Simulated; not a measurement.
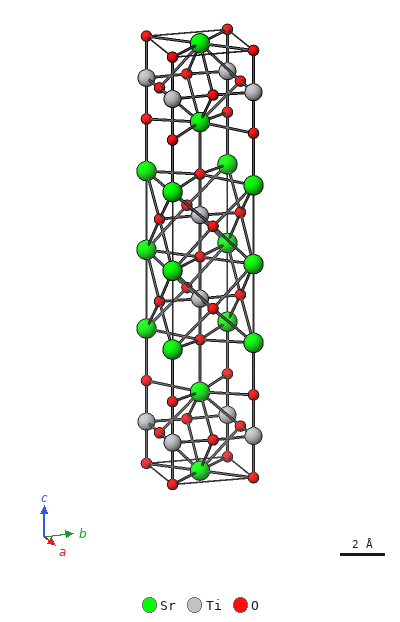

Figure 1. The input geometry (ball-and-stick view of the cell 2 times as large as that of the calculation, set on its symmetry axes, seen slightly off an axis).

# Geometry relaxation of Sr$_{3}$Ti$_{2}$O$_{7}$ (part 1 of 2)

Sr$_{3}$Ti$_{2}$O$_{7}$ (I4/mmm, 12 atoms in the cell), computed with DFT, PBE, plane waves, PAW, no spin polarisation.

The structure derives from an entry of the Crystallography Open Database.

What the program printed:
```
basis.fft_grid_basis auto: the FFT boxes are laid along the combinations [[1, 0, 1], [0, 1, 1], [0, 0, 1]] of the cell's own vectors, 3.934, 3.934 and 10.603 Å long. The dense box has 27×27×72 points. Along the cell's own vectors, as sized, it would have 72×72×72, 7.11 times as many. Of the 16 symmetry operations that the crystal satisfies within crystal.symmetry.tolerance (time reversal apart; of a slab, those that keep its plane) the dense box along the cell's own vectors carries 16, and the one as laid loses 12 of those. basis.fft_grid_basis: typed keeps the cell's own vectors: state it where this run's energies or levels are differenced outside the engine with another run's, or held beside a run that keeps those vectors.
Engine: dft, aarch64-unknown-linux-gnu
Pseudopotentials: kind: paw
Pseudopotential: Sr, paw, valence charge 10, recommended cutoff 420 eV (normal), Sr.paw
Pseudopotential: Ti, paw, valence charge 12, recommended cutoff 420 eV (normal), Ti.paw
Pseudopotential: O, paw, valence charge 6, recommended cutoff 420 eV (normal), O.paw
Functional definition: PBE
  parameter kappa = 0.804
  parameter beta = 0.06672455060314922
  exchange = pbe_x(kappa = kappa, mu = beta*pi^2/3)
  correlation = pbe_c(beta = beta)
Crystal: 12 atoms, lattice volume = 158.326 Å³
Basis set: ecut = 420 eV, 3079 PW (Γ), FFT grids on a1+a3, a2+a3, a3, exchange–correlation on 54×54×144 points (8 copies of the dense FFT grid, shifted against one another)
Bands: 60, of which v1, the nominal top of the filled ones, is band 48 counted from 1 (47 counted from 0)
Symmetry: 16 space group operations
Space group: I4/mmm (ITA 139), of the structure as read, at distance tolerance 5.4e-5 Å
k-points: 13 of 64
Non-local potential: Sr, projectors of the file, l = 0: 3, l = 1: 2, l = 2: 2
Non-local potential: Ti, projectors of the file, l = 0: 3, l = 1: 2, l = 2: 3, l = 3: 1
Non-local potential: O, projectors of the file, l = 0: 2, l = 1: 2, l = 2: 1
PAW form: soft (Blöchl's): semilocal exchange-correlation on the pseudo side does not see the compensation charge
PAW one-centre angular grid: Sr, 110 points (default); XC on 64 Gauss nodes
PAW one-centre angular grid: Ti, 590 points (default); XC on 64 Gauss nodes
PAW one-centre angular grid: O, 110 points (default); XC on 64 Gauss nodes
Initial density: superposition of atomic densities (neutral atoms: chi_scale 0, normalization atom), corrected by the library's trained network
Initial wavefunctions: pseudopotential atomic-orbital guess
Functional: x = pbe(κ = 0.804, μ = 0.2195149727645171), c = pbe(β = 0.06672455060314922)
SCF iter   1: F=—  HF=-19623.835088 eV  |F-HF|=—  |Δ(HF+E_count)|=         —  Δρ=1.49e-3  dr2=2.82e-3  ethr=1.77e-3  ⟨swp⟩=5.1  Hψ=3154  notcnv=0  defer=115
preconditioner: auto → Resta (q_TF=auto, 2.510 Å⁻¹)  ε∞=5.1  [insulator: Δε(μ)=1.905 eV  Ē_g=12.590 eV  n_scr=44 (ndim 8)  ℏωp=25.4 eV  f_vac=0.017  ε∞_Penn≈5.1]
SCF iter   2: F=—  HF=-19623.835753 eV  |F-HF|=—  |Δ(HF+E_count)|=   6.65e-4  Δρ=8.37e-4  dr2=6.01e-4  ethr=2.94e-6  ⟨swp⟩=2.8  Hψ=1618  notcnv=0  defer=130
SCF iter   3: F=—  HF=-19623.835993 eV  |F-HF|=—  |Δ(HF+E_count)|=   2.40e-4  Δρ=4.26e-4  dr2=1.42e-4  ethr=6.26e-7  ⟨swp⟩=2.0  Hψ=1133  notcnv=0  defer=130
SCF iter   4: F=—  HF=-19623.836130 eV  |F-HF|=—  |Δ(HF+E_count)|=   1.38e-4  Δρ=2.13e-4  dr2=5.86e-5  ethr=1.48e-7  ⟨swp⟩=2.0  Hψ=1033  notcnv=0  defer=108
SCF iter   5: F=—  HF=-19623.835894 eV  |F-HF|=—  |Δ(HF+E_count)|=   2.37e-4  Δρ=5.99e-5  dr2=8.27e-6  ethr=6.11e-8  ⟨swp⟩=2.0  Hψ=1131  notcnv=0  defer=98
SCF iter   6: F=—  HF=-19623.835897 eV  |F-HF|=—  |Δ(HF+E_count)|=   2.98e-6  Δρ=3.09e-5  dr2=2.25e-6  ethr=8.61e-9  ⟨swp⟩=2.1  Hψ=938  notcnv=0  defer=97
SCF iter   7: F=—  HF=-19623.835899 eV  |F-HF|=—  |Δ(HF+E_count)|=   1.88e-6  Δρ=1.01e-5  dr2=1.82e-7  ethr=2.34e-9  ⟨swp⟩=2.0  Hψ=1099  notcnv=0  defer=97
SCF iter   8: F=—  HF=-19623.835899 eV  |F-HF|=—  |Δ(HF+E_count)|=   1.73e-7  Δρ=8.44e-6  dr2=1.14e-7  ethr=1.04e-10  ⟨swp⟩=15.7  Hψ=4538  notcnv=0
SCF iter   9: F=-19623.835899 eV  HF=-19623.835899 eV  |F-HF|=2.16e-9  |Δ(HF+E_count)|=   1.37e-8  Δρ=2.77e-6  dr2=1.45e-8  ethr=1.04e-10  ⟨swp⟩=4.0  Hψ=2352  notcnv=0
SCF 1 converged in 9 iterations: F = -19623.835899 eV  dr2 = 1.45e-8
  greatest PAW one-centre occupation: 0.999 electrons in one spin orbital (limit 2), on the Ti atom at site 4 (counted from 0), in its partial waves of l = 0
relax step   1: F+E_penalty+E_count = -19623.83589899 eV  Δ(F+E_penalty+E_count) = +0.000e0 eV  max|allowed force component| = 1.081e-3 eV/Å  Δτ_max = 0.0000 Å  P = +0.005 GPa  Ω = 158.326 Å³  (9 SCF iters, dr2 threshold 1.00e-7 eV, accepted)
Crystal: 12 atoms, lattice volume = 158.325 Å³
Initial density: handed on by an earlier stage of this run
Initial wavefunctions: those handed on with the density
iter 1 solved again at ethr=1.33e-9 eV; its pass at ethr=3.10e-3 eV (dr2=1.28e-6 eV) is discarded
SCF iter   1: F=—  HF=-19623.836165 eV  |F-HF|=—  |Δ(HF+E_count)|=         —  Δρ=3.08e-5  dr2=1.36e-6  ethr=1.33e-9  ⟨swp⟩=2.7  Hψ=2952  notcnv=0  defer=5
preconditioner: auto → Resta (q_TF=auto, 2.510 Å⁻¹)  ε∞=5.1  [insulator: Δε(μ)=1.904 eV  Ē_g=12.579 eV  n_scr=44 (ndim 8)  ℏωp=25.4 eV  f_vac=0.017  ε∞_Penn≈5.1]
SCF iter   2: F=—  HF=-19623.835903 eV  |F-HF|=—  |Δ(HF+E_count)|=   2.62e-4  Δρ=1.47e-5  dr2=2.20e-7  ethr=1.33e-9  ⟨swp⟩=2.0  Hψ=1328  notcnv=0  defer=5
SCF iter   3: F=—  HF=-19623.835903 eV  |F-HF|=—  |Δ(HF+E_count)|=   4.05e-9  Δρ=7.89e-6  dr2=8.39e-8  ethr=2.29e-10  ⟨swp⟩=2.0  Hψ=1115  notcnv=0  defer=5
SCF iter   4: F=—  HF=-19623.835903 eV  |F-HF|=—  |Δ(HF+E_count)|=   3.49e-9  Δρ=2.46e-6  dr2=8.96e-9  ethr=8.74e-11  ⟨swp⟩=2.0  Hψ=1028  notcnv=0  defer=5
SCF iter   5: F=—  HF=-19623.835903 eV  |F-HF|=—  |Δ(HF+E_count)|=   1.36e-9  Δρ=1.08e-6  dr2=1.62e-9  ethr=9.33e-12  ⟨swp⟩=2.4  Hψ=1231  notcnv=0  defer=5
SCF iter   6: F=—  HF=-19623.835903 eV  |F-HF|=—  |Δ(HF+E_count)|=  4.22e-10  Δρ=5.04e-7  dr2=3.41e-10  ethr=1.68e-12  ⟨swp⟩=2.0  Hψ=1110  notcnv=0  defer=5
SCF iter   7: F=-19623.835903 eV  HF=-19623.835903 eV  |F-HF|=3.64e-11  |Δ(HF+E_count)|=  2.26e-10  Δρ=1.59e-7  dr2=4.04e-11  ethr=1.00e-12  ⟨swp⟩=8.2  Hψ=3555  notcnv=0
SCF 2 converged in 7 iterations: F = -19623.835903 eV  dr2 = 4.04e-11
relax step   2: F+E_penalty+E_count = -19623.83590294 eV  Δ(F+E_penalty+E_count) = -3.951e-6 eV  max|allowed force component| = 7.253e-4 eV/Å  Δτ_max = 0.0003 Å  P = +0.003 GPa  Ω = 158.325 Å³  energy of the carried Pulay correction = +2.740e-6 eV  (7 SCF iters, dr2 threshold 2.78e-10 eV, accepted)
Initial wavefunctions: pseudopotential atomic-orbital guess (no wavefunctions were taken with the density)
iter 1 solved again at ethr=2.91e-7 eV; its pass at ethr=3.10e-3 eV (dr2=2.79e-4 eV) is discarded
SCF iter   1: F=—  HF=-19623.836166 eV  |F-HF|=—  |Δ(HF+E_count)|=         —  Δρ=1.08e-5  dr2=4.88e-8  ethr=2.91e-7  ⟨swp⟩=3.9  Hψ=4969  notcnv=0  defer=128
eigensolver tolerance schedule: the retry pair's looser diagonalisation over-reported the residual by 5722.48 of it (diagonalisation noise at 1.16 of the residual, at the tolerance the schedule requests for it); recorded, not acted on — ethr = c·dr2/N_el stays at c = 1.0e-1
preconditioner: auto → Resta (q_TF=auto, 2.510 Å⁻¹)  ε∞=5.1  [insulator: Δε(μ)=1.904 eV  Ē_g=12.595 eV  n_scr=44 (ndim 8)  ℏωp=25.4 eV  f_vac=0.017  ε∞_Penn≈5.1]
SCF iter   2: F=—  HF=-19623.835903 eV  |F-HF|=—  |Δ(HF+E_count)|=   2.64e-4  Δρ=5.14e-6  dr2=1.53e-8  ethr=5.08e-11  ⟨swp⟩=4.1  Hψ=2132  notcnv=0  defer=117
SCF iter   3: F=—  HF=-19623.835903 eV  |F-HF|=—  |Δ(HF+E_count)|=   4.09e-9  Δρ=3.28e-6  dr2=4.40e-9  ethr=1.59e-11  ⟨swp⟩=2.0  Hψ=940  notcnv=0  defer=117
SCF iter   4: F=—  HF=-19623.835903 eV  |F-HF|=—  |Δ(HF+E_count)|=   2.05e-9  Δρ=2.57e-6  dr2=2.76e-9  ethr=4.58e-12  ⟨swp⟩=1.0  Hψ=704  notcnv=0  defer=117
SCF iter   5: F=—  HF=-19623.835903 eV  |F-HF|=—  |Δ(HF+E_count)|=   1.95e-9  Δρ=1.57e-6  dr2=1.04e-9  ethr=2.88e-12  ⟨swp⟩=1.0  Hψ=704  notcnv=0  defer=117
SCF iter   6: F=—  HF=-19623.835903 eV  |F-HF|=—  |Δ(HF+E_count)|=  5.57e-10  Δρ=1.17e-6  dr2=5.89e-10  ethr=1.08e-12  ⟨swp⟩=1.0  Hψ=704  notcnv=0  defer=117
SCF iter   7: F=—  HF=-19623.835903 eV  |F-HF|=—  |Δ(HF+E_count)|=  2.98e-10  Δρ=8.63e-7  dr2=3.21e-10  ethr=1.00e-12  ⟨swp⟩=1.0  Hψ=704  notcnv=0  defer=117
SCF iter   8: F=—  HF=-19623.835903 eV  |F-HF|=—  |Δ(HF+E_count)|=  2.47e-10  Δρ=5.08e-7  dr2=1.11e-10  ethr=1.00e-12  ⟨swp⟩=1.0  Hψ=704  notcnv=0  defer=117
SCF iter   9: F=—  HF=-19623.835903 eV  |F-HF|=—  |Δ(HF+E_count)|=  5.82e-11  Δρ=3.58e-7  dr2=5.58e-11  ethr=1.00e-12  ⟨swp⟩=1.0  Hψ=704  notcnv=0  defer=117
SCF iter  10: F=-19623.835903 eV  HF=-19623.835903 eV  |F-HF|=0.00e0  |Δ(HF+E_count)|=  6.55e-11  Δρ=8.80e-9  dr2=1.17e-13  ethr=1.00e-12  ⟨swp⟩=15.9  Hψ=5448  notcnv=0
SCF 3 converged in 10 iterations: F = -19623.835903 eV  dr2 = 1.17e-13
relax step   3: F+E_penalty+E_count = -19623.83590294 eV  Δ(F+E_penalty+E_count) = -1.455e-11 eV  max|allowed force component| = 7.250e-4 eV/Å  Δτ_max = 0.0000 Å  P = +0.002 GPa  Ω = 158.325 Å³  stress off target by 8.55e-3 GPa  SCF on the basis re-selected at this cell (its energy is not comparable with the rows above)  (10 SCF iters)
```

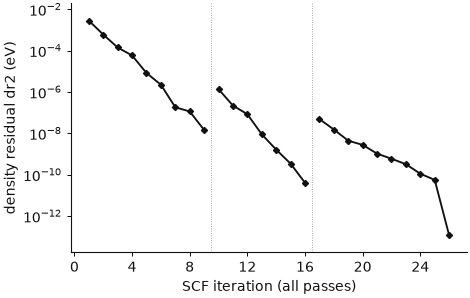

Figure 2. Convergence of the self-consistent field: density residual dr2 against the SCF iteration. The dotted lines part the SCF passes of the relaxation: geometry steps, rejected trials and re-solves on a re-selected basis. The passes take 9, 7 and 10 iterations.

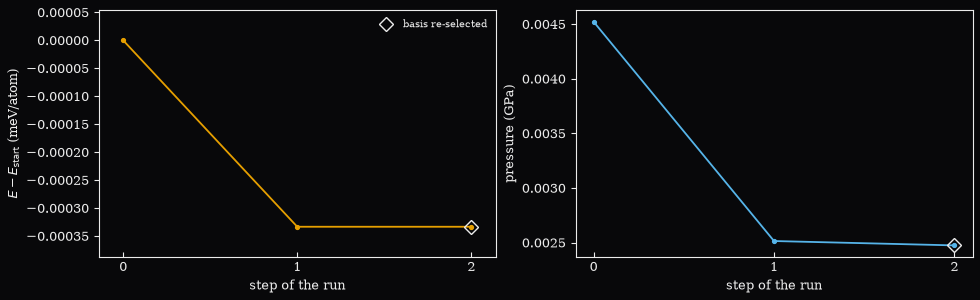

Figure 3. Progress of the relaxation, step by step (the first geometry is step 0 here and step 1 in the log). After 1 geometry step the energy has fallen by next to nothing (0.0 meV per atom). The largest force component goes from 0.0011 to 0.00072 eV/Å. The pressure goes from 0.00 to 0.00 GPa. The atoms keep their places (all moves are under 0.005 Å). The cell stays as it was. The space group stays I4/mmm (No. 139). A last SCF at the same geometry on a re-selected plane-wave basis shifts the energy by next to nothing (0.0 meV per atom). (Atoms are counted from 1 in the order of the input.)

```
basis re-selected at this cell: Δ(F+E_penalty+E_count) = -1.455e-11 eV, ΔP = -0.000 GPa vs the last step (what re-selecting the basis moved, of the pressure what is left beyond the Pulay correction that the steps carried, after the strain that the cell walked since its last selection, with what the two solves' SCF thresholds leave and, on support functions, any second-order correction that the steps lacked; it is no measure of the basis error at this ecutwfc). This SCF's stress stands 8.55e-3 GPa from its target on what of the cell is left free (relax.cell.stress_tol is 1.00e-2 GPa) and its largest allowed force component is 7.25e-4 eV/Å (relax.f_tol is 1.00e-3 eV/Å): within both
SCF converged after 10 iterations
Free energy (F): -19623.835903 eV
Harris-Foulkes:  -19623.835903 eV  (|F-HF|=0.00e0)
Internal energy: -19623.835903 eV  (E = F + TS)
E sigma→0 (E₀):  -19623.835903 eV
Fermi energy:    9.082801 eV
--- Per-component energies (eV) ---
  E_band       = -519.947250
  E_kinetic    = 2514.213506
  E_local      = -6488.673528  (includes V_loc(G=0)·N_el)
  E_nonlocal   = 945.739748
  E_hartree    = 2307.329445
  E_xc         = -1241.211990
  E_vxc        = -1402.156220  (∫ρ·V_xc dr)
  E_paw        = -11279.171360  (= ΣΔE_a)
  E_vpaw       = -703.747046  (= ΣTr[D̂ρ^β])
  E_aug_tail   = 0.017389  (compensation charges beyond the density's cutoff)
  E_ewald      = -6382.079114
  E_smearing   = -0.000000  (= −TS)
  E_closure    = 0.000000  (closes the sum)
  Σ components = -19623.835903   (vs F -19623.835903, Δ=0.00e0)
--- Forces (eV/Å), atoms counted from 1 ---
  atom   1  Sr     0.00000000     0.00000000     0.00000000
  atom   2  Sr     0.00000000     0.00000000     0.00052340
  atom   3  Sr     0.00000000     0.00000000    -0.00052340
  atom   4  Ti     0.00000000     0.00000000     0.00072496
  atom   5  Ti     0.00000000     0.00000000    -0.00072496
  atom   6  O     -0.00000000     0.00000000    -0.00000000
  atom   7  O     -0.00000000     0.00000000    -0.00062265
  atom   8  O      0.00000000     0.00000000     0.00062265
  atom   9  O      0.00000000     0.00000000    -0.00030164
  atom  10  O      0.00000000     0.00000000    -0.00030164
  atom  11  O      0.00000000    -0.00000000     0.00030164
  atom  12  O      0.00000000     0.00000000     0.00030164
  max |Σ_I F_I| component: 5.42e-19 eV/Å
```

The PBE cell relaxation behind this (12 atoms in its input) took 17 s of wall time on 2 threads of Arm Neoverse V1, with a peak memory of 0.49 GiB. The command was `dft run input.yaml --threads 2 --pin off --max-ram 5120MiB --backend cpu --events-out ev --progress --plain --runs-dir out`. The host was shared, and the program was a development build.
